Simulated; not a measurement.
# Valence photoemission of HgBr₂ monolayer: which shell makes which peak

HgBr₂ monolayer; a = 4.114 Å in the plane. Computed with r²SCAN (a plane-wave cutoff of 500 eV and 8 × 8 × 1 k-points). Each shell's density of states is weighted with its atomic cross section and its angular factor (unpolarised light, analyser at 45°) and broadened (Gaussian of 0.6 eV, Lorentzian of 0.1 eV growing by 0.03 eV per eV of depth). Atoms further below the surface count less.

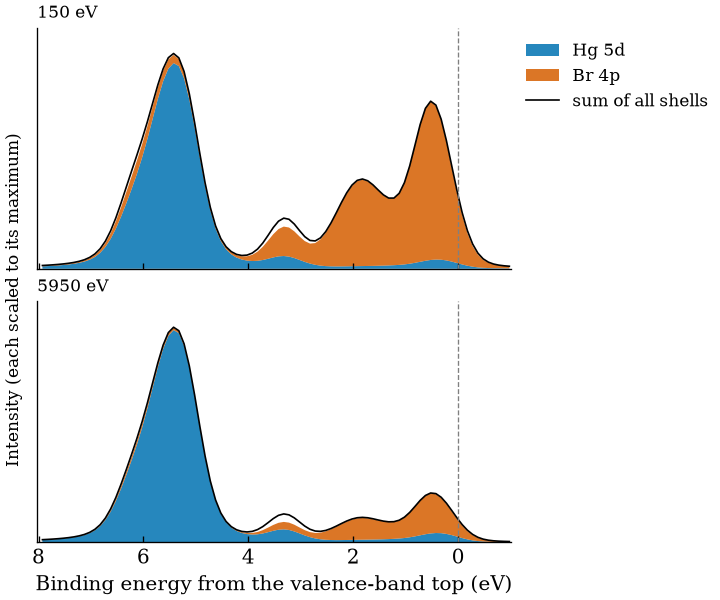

At 150 eV the plotted intensity is a mix of Br 4p (49 %) and Hg 5d (48 %). At 5950 eV the plotted intensity is mainly Hg 5d (78 %) with Br 4p (19 %). The share of Hg 5d grows the most on going to the higher photon energy. Between 150 and 5950 eV the cross section per electron falls by a factor of 1000 for Br 4p and of 300 for Hg 5d. Another strong line lies outside the plot: Br 4s at 13.8 eV (with 150 eV photons).

The levels are Kohn–Sham ones, so measured peaks can lie elsewhere, and satellites and background are missing. With r²SCAN, a closed shell like Hg 5d comes out too close to the valence-band top. Spin–orbit coupling is left out; it splits the Hg 5d level in two, over 1 eV apart.

Measured cost: 47 s on 2 threads of Arm Neoverse V1, shared host (SCF, states at listed k-points, fields at the nuclei and DOS, r2SCAN, HgBr2, 3 atoms, k-mesh 8×8×1, cutoff 500 eV).
